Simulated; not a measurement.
# Monolayer H-TaSe2: surface electronic structure, part 4 of 4

How far below the vacuum do the levels of monolayer H-TaSe2 lie, and where along the normal do they sit? The plain 1×1 cell leaves out the charge-density wave that the real sheet forms. Spin–orbit coupling is left out of the bands unless a step names it.

From the literature, measured:
- Band energy, lower non-dispersive band, below Fermi level: 0.9 eV (ARPES; MBE-grown monolayer on bilayer graphene; 10 K; Weak non-dispersive state, seen in the graphene K-point spectrum and overlapping graphene pi bands; charge density wave phase). “Controlling structure and interfacial interaction of monolayer TaSe2 on bilayer graphene”, 2024, pmc:11018566.
- Band energy, first non-dispersive CDW state, below Fermi level: 0.3 eV (ARPES; MBE monolayer on bilayer graphene; Weak non-dispersive feature seen near graphene K point, overlapping graphene pi bands; charge-density-wave phase on a substrate.). “Controlling structure and interfacial interaction of monolayer TaSe2 on bilayer graphene”, 2024, arxiv:2407.19207.

DFT, LDA, plane-wave PAW, default files, scalar-relativistic.

So far, work function, upper face (eV): step 3 (relaxation) 5.60; step 4 (bands by layer) 5.60.

## 5. A slab without images along the normal

Cutting the Coulomb interaction along the normal removes the images by another route.

The input, input.yaml:

```yaml
crystal:
  lattice:
    - [3.3612933749, 3.0e-10, 0.0]
    - [-1.6806466877, 2.9109654521, 0.0]
    - [0.0, 0.0, 18.3302199648]
  atoms:
    - { symbol: Se, position: [0.0, 0.0, 0.5907129791] }
    - { symbol: Ta, position: [0.6666666667, 0.3333333333, 0.5000098444], spin: -0.6 }
    - { symbol: Se, position: [0.0, 0.0, 0.4093068655] }
  periodic: [true, true, false]
magnetization:
  spin_polarized: true
kpoints:
  mp_grid: { grid: [12, 12, 1] }
scf:
  occupations: { method: fermi_dirac, width: 0.05 }
  n_extra_bands: 8
hamiltonian:
  xc: lda
  pseudopotentials: { kind: paw }
output:
  forces: true
  write_potential: true
  volumetric_format: []
  dos:
    projected: true
    de: 0.05
    e_range: [-30, 12]
    method: { smearing: { sigma: 0.15, scheme: gaussian } }
```

Run with:

```console
$ dft run input.yaml --threads 2 --pin off --max-ram 4096MiB --backend cpu --events-out ev --progress --plain --runs-dir out
```

Numbers of over 12 decimals in the logs are rounded to 6 here.

The log of the run:

```text
Warning: crystal.periodic: the lattice vector that does not repeat stood 0.000° off the slab's normal, 18.330 Å along it as the deck builds it. The run solves the slab on a vector along the normal, 30.450 Å long, with every atom where it was (on the deck's vector they left 15.01 Å outside them, and the widest stretch free of ions among them is 1.66 Å). A fractional position that the run reports is one of the run's ce [...]
[...]
crystal.periodic: the lattice vector that does not repeat stood 0.000° off the slab's normal, 18.330 Å along it as the deck builds it. The run solves the slab on a vector along the normal, 30.450 Å long, with every atom where it was (on the deck's vector they left 15.01 Å outside them, and the widest stretch free of ions among them is 1.66 Å). A fractional position that the run reports is one of the run's cell, which [...]
[...]
Crystal: 3 atoms, lattice volume = 297.946 Å³
Basis set: ecut = 420 eV, 5885 PW (Γ)
Bands: 31, of which v1, the nominal top of the filled ones, is band 23 counted from 1 (22 counted from 0)
Symmetry: 12 space group operations
[...]
k-points: 19 of 144 (time reversal used)
[...]
Starting moments: Σ|m| = 0.6 μB on 1 of 3 sites
[...]
SCF iter  11: F=-20451.478907 eV  HF=-20451.478907 eV  |F-HF|=1.06e-10  |Δ(HF+E_count)|=   2.73e-9  Δρ=3.82e-8 (↑3.82e-8 ↓3.21e-8)  dr2=1.12e-11  dr2_m=1.66e-12  M=-0.000 μB ∫|m|=0.000 μB  ethr=1.00e-12  ⟨swp⟩=8.7  Hψ=6668  notcnv=0
SCF 1 converged in 11 iterations: F = -20451.478907 eV  dr2 = 1.12e-11
[...]
SCF converged after 11 iterations
Magnetization: -0.0000 μB (22.5000 up, 22.5000 down)
Absolute magnetization: 0.0000 μB (∫|ρ↑−ρ↓|, with the PAW one-centre terms)
[...]
Per-site moments (μB) at R_I (Å): [(-2.1822626311999986e-7, 1.054126), (-2.0421694562120893e-6, 1.054126), (-2.182262632898371e-7, 1.054126)]
Free energy (F): -20451.478907 eV
[...]
Internal energy: -20451.458448 eV  (E = F + TS)
E sigma→0 (E₀):  -20451.468678 eV
Entropy (-TS):   -0.020459 eV (-6.820 meV/atom)
Fermi energy:    -5.601185 eV
[...]
--- Forces (eV/Å), atoms counted from 1 ---
  atom   1  Se     0.00000000     0.00000000     0.10886019
  atom   2  Ta    -0.00000000     0.00000000    -0.00000000
  atom   3  Se    -0.00000000     0.00000000    -0.10886019
  max |Σ_I F_I| component: 3.47e-17 eV/Å
--- Band table (eV; the first three rows and the last of 38) ---
  k-point 0 ↑: bands = [... 19 lower, -7.3162, -6.3055, -6.3055, -5.0306, -2.0991, -2.0991, -1.9833, -1.9833, ... 4 higher]
  k-point 1 ↑: bands = [... 19 lower, -7.3823, -6.4880, -6.3329, -5.0742, -2.3867, -2.2821, -2.0889, -1.8892, ... 4 higher]
  k-point 2 ↑: bands = [... 19 lower, -7.1350, -6.9106, -6.5381, -5.3013, -2.8352, -2.3704, -2.3111, -1.4124, ... 4 higher]
  k-point 18 ↓: bands = [... 19 lower, -8.9037, -8.4104, -7.3753, -4.8877, -3.1897, -1.8442, -1.1233, 0.1907, ... 4 higher]
  the weakly bound empty levels are not read free of the cell's end (no_gap_told)
```

Wall time 25 s (2 threads of Arm Neoverse V2, shared host); peak memory 0.63 GiB; 50 s of CPU time.

This step gave:

* free energy: -20451.4789 eV
* Fermi energy: -5.601 eV

The DOS has structure finer than the step of the table below, so its rows give means over 1 eV, whole bins alone (the curve runs from -16.2 to 5.92 eV). Peaks (eV: height): total -12.4: 4.64, -2.8: 3.78, -1.5: 5.22, 3.2: 5.00; Se 4p -4.6: 1.64, -3.7: 2.24, -2.8: 2.69, -1.5: 3.82; Ta 5d -1.4: 1.19, -0.1: 1.85, 3.3: 3.18, 5.0: 1.49; Se 4s -12.4: 3.90; Ta 6s -13.7: 0.187, -13.3: 0.169, -5.0: 0.214, 5.4: 0.389.

* holds the states left over by the projection beside any projected weight of its own. DOS against E, zero at the Fermi level; means over each step; values in states/eV/cell:

```
E (eV)    total   Se 4p    Ta 5d    Se 4s    Ta 6s   Ta 6p*
   -15  0.00268  4.7e-5   4.5e-6  0.00167   9.5e-4   1.7e-6
   -14    0.479  0.0158  0.00516    0.318    0.137  0.00223
   -13     1.93  0.0583    0.130     1.60    0.117   0.0192
   -12     1.59  0.0206    0.217     1.33   0.0112  0.00859
   -11        0       0        0        0        0        0
   -10        0       0        0        0        0        0
    -9        0       0        0        0        0        0
    -8        0       0        0        0        0        0
    -7        0       0        0        0        0        0
    -6    0.371   0.234   0.0693   0.0167   0.0455  0.00586
    -5     2.07    1.29    0.522   0.0741    0.154   0.0314
    -4     2.44    1.60    0.577    0.130   0.0926   0.0481
    -3     2.11    1.46    0.564   0.0409   0.0182   0.0367
    -2     2.48    1.65    0.735   0.0387   0.0106   0.0407
    -1     2.60    1.96    0.539   0.0310   0.0103   0.0587
     0     1.75   0.454     1.20   0.0188   0.0250   0.0505
     1    0.172  0.0404    0.124  0.00135  0.00124  0.00508
     2    0.139  0.0441   0.0810  0.00130  0.00403  0.00826
     3     3.28   0.945     2.07   0.0535   0.0526    0.161
     4     2.84   0.741     1.73   0.0867   0.0544    0.225
     5     2.15   0.698    0.824   0.0719    0.185    0.369
```

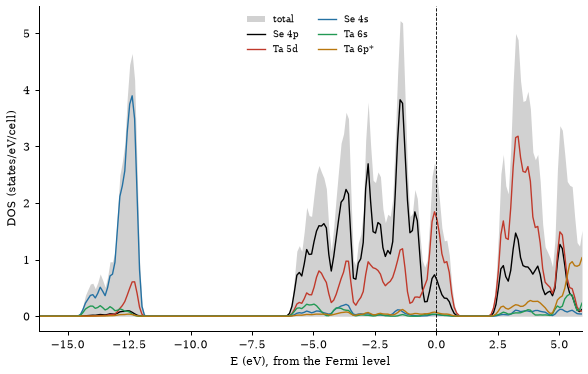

DOS, plotted against E.

This run's widths, added to any smearing of the DOS itself: Gaussian 0.6 eV, Lorentzian 0.05 eV plus 0.08 an eV of depth. The intensity by binding energy, zero at the Fermi level; values in % of the maximum within 13 eV:

```
binding energy (eV)  150 eV  1253.6 eV  1486.7 eV  5414.7 eV
                  0    19.6       38.2       39.6       30.9
                  2    52.5       72.2       72.6       51.7
                  4    53.2       66.1       66.4       50.8
                  6    11.9       14.1       14.2       11.5
                  8    2.80       2.43       2.50       2.77
                 10    6.34       4.55       4.73       6.34
                 12    70.5       48.6       50.7       70.7
                 14    31.5       21.1       22.0       31.7
                 16    4.43       3.03       3.16       4.45
```

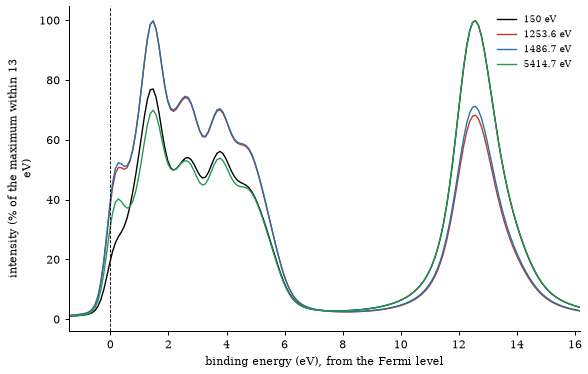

Intensity against binding energy.

Maxima picked by a test of local sharpness, so broad peaks and shoulders can be missing; peaks within 0.45 eV of a curve's cut are left out. Valence peaks, by row:

```
photon energy (eV)  binding energy (eV)  height (% of the maximum within 13 eV)  main shell  its share (%)
               150                12.55                                     100       Se 4s          96.34
               150                 3.75                                   56.12       Se 4p          69.27
               150                 2.65                                   54.13       Se 4p          77.34
               150                 1.45                                   77.34       Se 4p          80.51
              1254                12.55                                   68.32       Se 4s           88.2
              1254                 3.75                                   70.12       Se 4p           58.4
              1254                  2.6                                    74.2       Se 4p          59.21
              1254                 1.45                                     100       Se 4p          65.59
              1254                  0.3                                   50.89       Ta 5d          65.73
              1487                12.55                                   71.32       Se 4s          88.15
              1487                 3.75                                   70.53       Se 4p          56.34
              1487                  2.6                                   74.62       Se 4p          57.14
              1487                 1.45                                     100       Se 4p          63.65
              1487                  0.3                                    52.4       Ta 5d           67.5
              5415                12.55                                     100       Se 4s          92.59
              5415                 3.75                                   53.89       Se 4p          44.05
              5415                  2.6                                   53.07       Se 4p          47.99
              5415                 1.45                                   69.98       Se 4p          54.33
              5415                 0.25                                   40.23       Ta 5d          73.06
```

From the Fermi level. Table of planar mean, electrostatic potential by z:

```
z (Å)  planar mean, electrostatic potential (eV)
    0                                       5.60
    2                                       5.60
    4                                       5.60
    6                                       5.04
    8                                      -5.05
   10                                      -5.84
   12                                       4.06
   14                                       5.60
   16                                       5.60
   18                                       5.60
   20                                       5.60
   22                                       5.60
   24                                       5.60
   26                                       5.60
   28                                       5.60
   30                                       5.60
```

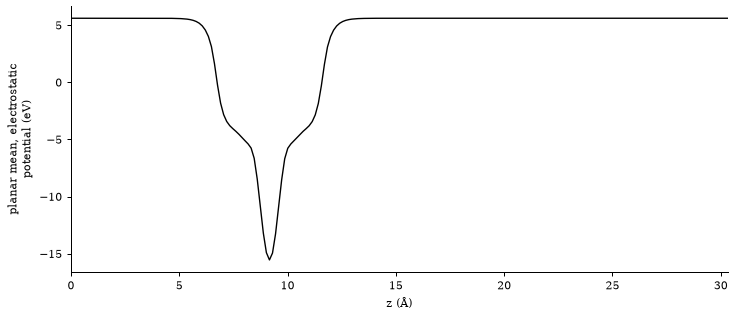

Planar mean, electrostatic potential against z.

Spectra as before, but with a recipe of its own (widths, and in some runs the light), which changes peak heights and what is resolved: Gaussian 0.6 eV, Lorentzian 0.05 eV plus 0.08 times the binding energy, linear light, analyser at 10°, emission 0° from the normal, Fermi edge at 77 K; some photon energies differ too.

The two runs compared:

```
                      quantity  this run  base run  difference
work function, upper face (eV)    5.6012    5.6011      1.0e-4
work function, lower face (eV)    5.6012    5.6011      1.0e-4
```

The work function move by 0.00 eV at most against the base run, so this change doesn't matter for them.

## 6. Another try

In this try the input is made faulty on purpose, to show what that does.

This step: DFT, LDA, plane-wave PAW, default files, scalar-relativistic; changed: kpoints.KSPACING = 400, scf.max_iter = 50.

Changes to input.yaml since step 5:

```diff
@@ -9,3 +9,2 @@
     - { symbol: Se, position: [0.0, 0.0, 0.4093068655] }
-  periodic: [true, true, false]
 magnetization:
@@ -14,2 +13,3 @@
   mp_grid: { grid: [12, 12, 1] }
+  KSPACING: 400
 scf:
@@ -17,2 +17,3 @@
   n_extra_bands: 8
+  max_iter: 50
 hamiltonian:
```

The log of the run:

```text
Error: YAML parse error: error: line 14 column 3: unknown field `KSPACING`, expected one of mp_grid, list, band_path, initial_grid, further_shifts
  --> <input>:14:3
   |
12 | kpoints:
13 |   mp_grid: { grid: [12, 12, 1] }
14 |   KSPACING: 400
   |   ^ unknown field `KSPACING`, expected one of mp_grid, list, band_path, initial_grid, further_shifts
15 | scf:
16 |   occupations: { method: fermi_dirac, width: 0.05 }
   |
```

Wall time 0.02 s (2 threads); peak memory 0.02 GiB.

The run ended with an error.

The program's message: “Error: YAML parse error: error: line 14 column 3: unknown field `KSPACING`, expected one of mp_grid, list, band_path, initial_grid, further_shifts”

The change that led to it: kpoints.KSPACING = 400.

## 7. Results

* work function: 5.60 eV

The Fermi level of monolayer H-TaSe2 lies 5.60 eV below the vacuum. At 1486.7 eV the valence spectrum has its highest listed peaks within 13 eV at 1.4 eV (Se 4p), 2.6 eV (Se 4p), 3.8 eV (Se 4p), 4.7 eV (Se 4p) and 12.5 eV (Se 4s). The shell named is the one with most of the intensity, cross sections included, not always the one with most states there. In the main run, from 1486.7 eV towards hard X-rays the Se 4s share grows by 16 points, as its cross section falls more slowly with photon energy than those of the shells it gains on. With Coulomb interaction cut along the normal, the work function stays within 0.02 eV. No difference from the measured values is worked out, since they weren't matched one to one with these outputs. This material forms a charge-density wave below an ordering temperature, which the 1×1 cell can't hold. Small or evenly spaced maxima in the DOS and spectra can be ripples of the k-mesh. Spin–orbit coupling is left out, which matters for the heavy atoms here.

[Logs are printed without paths, hosts, clocks, repeated set-up lines and the standing remarks that a program may print on its own settings, such as how far it seeks lower states.]

[Hosts, paths, dates, database ids (printed as entryN), source tags and the programs' standing remarks are cut or masked in the printed files.]

[Maps of the electrostatic potential energy from the program leave out the sawtooth potential of an applied field or a dipole correction, so their vacuum need not be flat; work functions include it.]
